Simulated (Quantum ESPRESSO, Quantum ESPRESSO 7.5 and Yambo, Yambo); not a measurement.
# Quasiparticle gap of AlAs (F-43m) in Yambo

Wanted: ground state, empty states, screening and self-energy for AlAs (F-43m).

Calculated with Quantum ESPRESSO 7.5 and Yambo 5.3.0; PBE and many-body steps on it, plane waves.

**Experimental background.**

- Gap 3.018 eV: lowest direct gap at Gamma; earlier measurement quoted from literature, technique not stated; 300 K; bulk crystal (pure AlAs, literature value used as model input) (quoted in “Simultaneous Measurement of Mid-Infrared Refractive Indices in Thin-Film Heterostructures: Methodology and Results for GaAs/AlGaAs”, 2023, arxiv:2301.08293).

Report form: the programs' logs are mostly left out.

## (1) Starting point

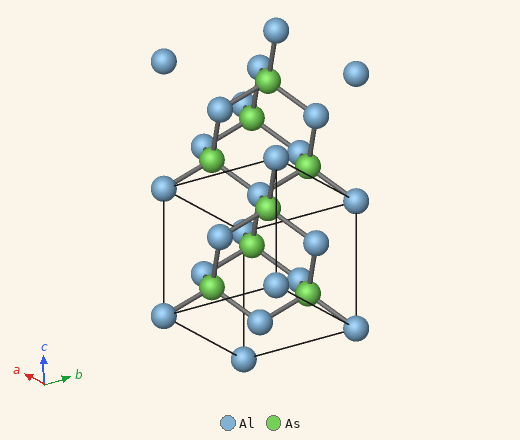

Start, viewed from a free direction; aluminium light blue, arsenic green. 1×1×2 cells are drawn. This picture shows the conventional cell, with its axes. Bonds to atoms that aren't drawn are left out. Some periodic images of atoms are drawn too.

The cell and positions come from the Crystallography Open Database and are kept as given unless a step says otherwise.

## (2) Ground state

This step: Quantum ESPRESSO 7.5; DFT, PBE, plane waves, norm-conserving pseudopotentials.

The ground-state density comes first.

pw.in reads:

```
&control
  calculation = 'scf'
  prefix = 'x'
  outdir = 'o'
  pseudo_dir = 'pseudo'
/
&system
  ibrav = 0
  nat = 2
  ntyp = 2
  ecutwfc = 76.0
  nbnd = 14
  force_symmorphic = .true.
/
&electrons
  conv_thr = 1e-10
  electron_maxstep = 80
  mixing_beta = 0.5
/
ATOMIC_SPECIES
  Al 26.982 Al.upf
  As 74.922 As.upf
CELL_PARAMETERS angstrom
  0.0000000000 2.8304000000 2.8304000000
  2.8304000000 0.0000000000 2.8304000000
  2.8304000000 2.8304000000 -0.0000000000
ATOMIC_POSITIONS crystal
  Al 0.0000000000 0.0000000000 0.0000000000
  As 0.2500000000 0.2500000000 0.2500000000
K_POINTS automatic
  6 6 6 0 0 0
```

Started as:

```bash
$ OMP_NUM_THREADS=1 mpirun -n 4 pw.x -nk 4 -in pw.in > pw.out
```

Wall time 6 s (4 MPI ranks of Arm Neoverse V1, shared host); peak memory 0.24 GiB; 24 s of CPU time.

This step gave:

| Quantity | Value |
| --- | --- |
| total energy | -2950.2336 eV |
| gap | 1.436 eV |
| k of the valence top | 0, 0, 0 |
| k of the conduction bottom | 0, -0.5, -0.5 |
| least direct gap | 2.045 eV |

The gap is indirect, with the least direct gap 0.61 eV higher.

## (3) Bands along the symmetry lines

The cheap functional maps the bands first; the places of the edges decide which points the dearer methods must see.

pw.in reads:

```
&control
  calculation = 'bands'
  prefix = 'x'
  outdir = 'o'
  pseudo_dir = 'pseudo'
/
&system
  ibrav = 0
  nat = 2
  ntyp = 2
  ecutwfc = 76.0
  nbnd = 15
  force_symmorphic = .true.
/
&electrons
  conv_thr = 1e-9
  electron_maxstep = 80
  diago_full_acc = .true.
  diago_thr_init = 5e-6
/
ATOMIC_SPECIES
  Al 26.982 Al.upf
  As 74.922 As.upf
CELL_PARAMETERS angstrom
  0.0000000000 2.8304000000 2.8304000000
  2.8304000000 0.0000000000 2.8304000000
  2.8304000000 2.8304000000 -0.0000000000
ATOMIC_POSITIONS crystal
  Al 0.0000000000 0.0000000000 0.0000000000
  As 0.2500000000 0.2500000000 0.2500000000
K_POINTS crystal
  50
  0.00000000 0.00000000 0.00000000 1
  -0.06250000 -0.06250000 0.00000000 1
  -0.12500000 -0.12500000 0.00000000 1
  -0.18750000 -0.18750000 0.00000000 1
  -0.25000000 -0.25000000 0.00000000 1
  -0.31250000 -0.31250000 0.00000000 1
  -0.37500000 -0.37500000 0.00000000 1
  -0.43750000 -0.43750000 0.00000000 1
  -0.50000000 -0.50000000 0.00000000 1
  -0.48437500 -0.48437500 0.03125000 1
  -0.46875000 -0.46875000 0.06250000 1
  -0.45312500 -0.45312500 0.09375000 1
  -0.43750000 -0.43750000 0.12500000 1
  -0.42187500 -0.42187500 0.15625000 1
  -0.40625000 -0.40625000 0.18750000 1
  -0.39062500 -0.39062500 0.21875000 1
  -0.37500000 -0.37500000 0.25000000 1
  -0.37500000 0.00000000 0.37500000 1
  -0.32812500 0.00000000 0.32812500 1
  -0.28125000 0.00000000 0.28125000 1
  -0.23437500 0.00000000 0.23437500 1
  -0.18750000 0.00000000 0.18750000 1
  -0.14062500 0.00000000 0.14062500 1
  -0.09375000 0.00000000 0.09375000 1
  -0.04687500 0.00000000 0.04687500 1
  0.00000000 0.00000000 0.00000000 1
  0.00000000 0.00000000 0.06250000 1
  0.00000000 0.00000000 0.12500000 1
  0.00000000 0.00000000 0.18750000 1
  0.00000000 0.00000000 0.25000000 1
  0.00000000 0.00000000 0.31250000 1
  0.00000000 0.00000000 0.37500000 1
  0.00000000 0.00000000 0.43750000 1
  -0.00000000 -0.00000000 0.50000000 1
  -0.06250000 -0.03125000 0.46875000 1
  -0.12500000 -0.06250000 0.43750000 1
  -0.18750000 -0.09375000 0.40625000 1
  -0.25000000 -0.12500000 0.37500000 1
  -0.31250000 -0.15625000 0.34375000 1
  -0.37500000 -0.18750000 0.31250000 1
  -0.43750000 -0.21875000 0.28125000 1
  -0.50000000 -0.25000000 0.25000000 1
  -0.50000000 -0.28125000 0.21875000 1
  -0.50000000 -0.31250000 0.18750000 1
  -0.50000000 -0.34375000 0.15625000 1
  -0.50000000 -0.37500000 0.12500000 1
  -0.50000000 -0.40625000 0.09375000 1
  -0.50000000 -0.43750000 0.06250000 1
  -0.50000000 -0.46875000 0.03125000 1
  -0.50000000 -0.50000000 0.00000000 1
```

Elapsed: 5 s, on 4 MPI ranks; peak memory 0.22 GiB; 20 s of CPU time.

This step gave:

- gap: 1.436 eV
- k of the valence top: 0, 0, 0
- k of the conduction bottom: -0.5, -0.5, 0
- least direct gap: 2.045 eV

The gap is 1.436 eV, as in the run before at this level.

The electronic bands at the labelled points (eV, zero at the top of the highest filled band):

| point | band 6 | band 7 | band 8 | band 9 | band 10 | band 11 | band 12 | band 13 |
| --- | --- | --- | --- | --- | --- | --- | --- | --- |
| Γ | -11.87 | 0.00 | 0.00 | 0.00 | 2.04 | 4.29 | 4.29 | 4.29 |
| X | -9.90 | -5.43 | -2.17 | -2.17 | 1.44 | 2.30 | 10.33 | 10.33 |
| U | -9.94 | -5.17 | -3.41 | -1.80 | 2.24 | 4.98 | 8.18 | 8.33 |
| jump to K | -9.94 | -5.17 | -3.41 | -1.80 | 2.24 | 4.98 | 8.18 | 8.33 |
| Γ | -11.87 | 0.00 | 0.00 | 0.00 | 2.04 | 4.29 | 4.29 | 4.29 |
| L | -10.45 | -5.57 | -0.82 | -0.82 | 2.14 | 4.69 | 4.69 | 7.76 |
| W | -9.87 | -5.08 | -3.18 | -2.82 | 4.33 | 5.65 | 5.71 | 6.07 |
| X | -9.90 | -5.43 | -2.17 | -2.17 | 1.44 | 2.30 | 10.33 | 10.33 |

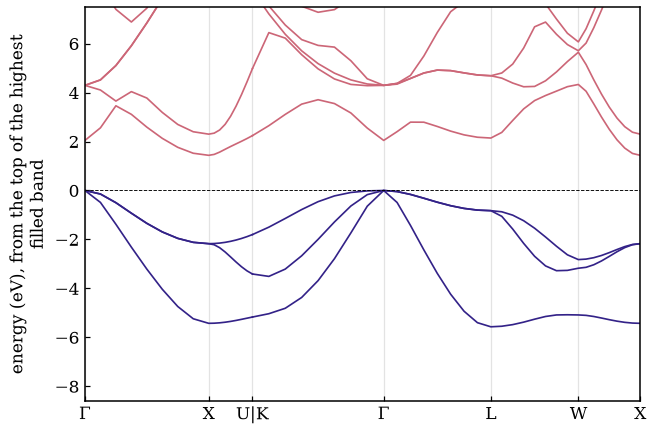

Electronic bands along the path; lines of filled and empty bands in two colours.

## (4) Empty states on the mesh, 4×4×4 mesh, 300 bands

The sums over transitions need many empty states on a uniform mesh; this step solves for them.

pw.in reads:

```
&control
  calculation = 'nscf'
  prefix = 'x'
  outdir = 'o'
  pseudo_dir = 'pseudo'
/
&system
  ibrav = 0
  nat = 2
  ntyp = 2
  ecutwfc = 76.0
  nbnd = 300
  force_symmorphic = .true.
/
&electrons
  conv_thr = 1e-9
  electron_maxstep = 80
  diago_full_acc = .true.
  diago_thr_init = 5e-6
/
ATOMIC_SPECIES
  Al 26.982 Al.upf
  As 74.922 As.upf
CELL_PARAMETERS angstrom
  0.0000000000 2.8304000000 2.8304000000
  2.8304000000 0.0000000000 2.8304000000
  2.8304000000 2.8304000000 -0.0000000000
ATOMIC_POSITIONS crystal
  Al 0.0000000000 0.0000000000 0.0000000000
  As 0.2500000000 0.2500000000 0.2500000000
K_POINTS automatic
  4 4 4 0 0 0
```

Elapsed: 28 s, on 4 MPI ranks; peak memory 0.58 GiB.

Numbers from this step:

| Quantity | Value |
| --- | --- |
| gap | 1.436 eV |
| k of the valence top | 0, 0, 0 |
| k of the conduction bottom | 0, -0.5, -0.5 |
| least direct gap | 2.045 eV |
| k points computed | 8 |
| lowest point of the top converged band, above the valence top | 187.2229 eV |

On this mesh the gap is 1.436 eV.

## (5) Conversion and set-up

This step: Yambo 5.3.0; conversion and set-up on PBE, plane waves, norm-conserving pseudopotentials.

The states are converted to the many-body program's format and the q mesh is built.

Started as:

```bash
$ (cd o/x.save; p2y > p2y.log; mv SAVE ../..); yambo > setup.log
```

## (6) Screening and self-energy, 4×4×4 mesh, 300 bands, screening to 217.7 eV

G0W0 replaces the xc potential by the self-energy, built once from these orbitals. Only a window of levels is corrected, while the sums run over the empty bands that the input names.

This step: G0W0 on PBE, plane waves, norm-conserving pseudopotentials.

gw3.in reads:

```
HF_and_locXC
gw0
dyson
ppa
em1d
rim_cut
RandQpts= 1000000
RandGvec= 1 RL
EXXRLvcs= 76 Ry
VXCRLvcs= 304 Ry
Chimod= "HARTREE"
% BndsRnXp
 1 | 300 |
%
NGsBlkXp= 16 Ry
% LongDrXp
 1 | 1 | 1 |
%
% GbndRnge
 1 | 300 |
%
DysSolver= "n"
ExtendOut
PPAPntXp= 27.21138 eV
% QPkrange
 1 | 1 | 8 | 11 |
 7 | 7 | 8 | 11 |
%
```

Started as:

```bash
$ OMP_NUM_THREADS=1 mpirun -n 4 yambo -F gw3.in -J gw3 -C gw3 > gw3.log
```

This step gave:

```
G0W0 gap on the points computed              : 2.580 eV
starting gap on the mesh                     : 1.436 eV
k of the valence top                         : 0, 0, 0
k of the conduction bottom                   : 0, -0.5, -0.5
least direct G0W0 gap on the computed points : 3.134 eV
Z at the valence top                         : 0.7879
Z at the conduction bottom                   : 0.8052
```

The gap on the mesh goes from 1.44 eV to 2.58 eV, a correction of +1.14 eV.

Limits: finite bands, cutoff and mesh; exchange with frozen shells missing; no spin-orbit coupling; coarse k mesh. v1 is the top filled band, c1 the lowest empty one. Levels before and after the correction, in eV, zero at the valence-band top of each column:

|  | conduction bottom | valence top |
| --- | --- | --- |
| Kohn-Sham | 1.44 | 0.00 |
| G0W0 | 2.58 | 0.00 |

|  | level | energy (eV) |
| --- | --- | --- |
| Kohn-Sham | Γ v2-v1 | 0.000 |
| Kohn-Sham | Γ c1 | 2.045 |
| Kohn-Sham | Γ c2 | 4.294 |
| Kohn-Sham | (0 -0.5 -0.5) v2-v1 | -2.173 |
| Kohn-Sham | (0 -0.5 -0.5) c1 | 1.436 |
| Kohn-Sham | (0 -0.5 -0.5) c2 | 2.301 |
| G0W0 | Γ v2-v1 | 0.000 |
| G0W0 | Γ c1 | 3.134 |
| G0W0 | Γ c2 | 5.615 |
| G0W0 | (0 -0.5 -0.5) v2-v1 | -2.168 |
| G0W0 | (0 -0.5 -0.5) c1 | 2.580 |
| G0W0 | (0 -0.5 -0.5) c2 | 3.548 |

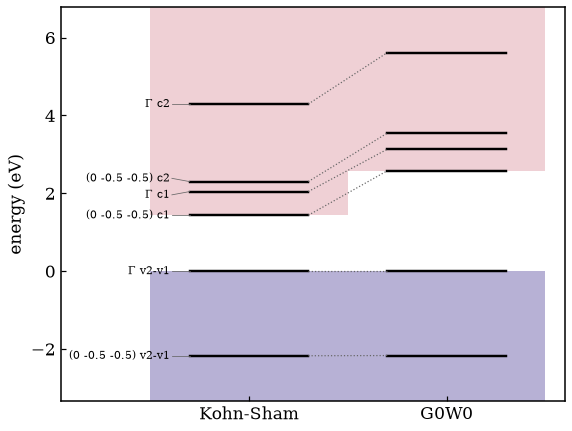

Levels before and after the correction. Shaded: valence and conduction bands.

## (7) Where the time went

Times are wall times on the hardware named with each run, good to a factor of about two.

| step | time | memory (GiB) |
| --- | --- | --- |
| ground state | 6 s | 0.24 |
| bands along the symmetry lines | 5 s | 0.22 |
| empty states on the mesh | 28 s | 0.58 |

## (8) What came out

* PBE gap: 1.44 eV, indirect
* G0W0 gap on the mesh: 2.58 eV
* GW settings: 4×4×4 mesh, 300 bands, screening to 217.7 eV, Godby-Needs plasmon pole
* known limits: not at the basis limit; exchange with frozen shells missing; no spin-orbit coupling; coarse k mesh

In words: G0W0 moves the gap on the mesh from 1.44 eV to 2.58 eV (+1.14 eV), with Z of 0.79 and 0.81 at the edges. Only 2 of the mesh's irreducible points were corrected, so a valley elsewhere could overtake. The dearest step here is «screening and self-energy». Against experiment, by G0W0@PBE: the direct gap of 3.13 eV lies +0.12 eV from the measured 3.018 eV (direct, 300 K, quoted 2023). An exciton line or allowed optical edge lies below the quasiparticle gap by the binding energy; a forbidden edge can push the onset above it. The calculation has static nuclei and no excitons; a measured gap holds zero-point and thermal motion, which mostly lowers it. Bands and cutoff are finite, so the gap is not at the basis limit. The miss can reach some tenths of an eV and take either sign; the mesh is an error of its own. In the G0W0 run levels were corrected at 2 k points alone, so a gap called «on the mesh» is the least over those, and an edge elsewhere would be missed. The 4×4×4 mesh is coarse for this cell, which bears on the long-range parts of exchange and screening. The norm-conserving file of at least one element keeps a d shell over frozen s and p shells of the same row. Exchange with those shells is missing from the self-energy, an error of 0.3 to 0.9 eV in cases checked, whose sign depends on which edge lies on those atoms. The many-body steps are scalar-relativistic: spin-orbit coupling is not in them.

[Paths, hosts, dates, memory and timing lines, banners, echoed tables and standing remarks are left out of the program output.]

[Logs are printed without paths, hosts, clocks, repeated set-up lines and the standing remarks that a program may print on its own settings, such as how far it seeks lower states.]

[Runs of the session that timed out or met a known fault of the program may be left out.]

[Hosts, paths, dates, database ids (printed as entryN), source tags and the programs' standing remarks are cut or masked in the printed files.]
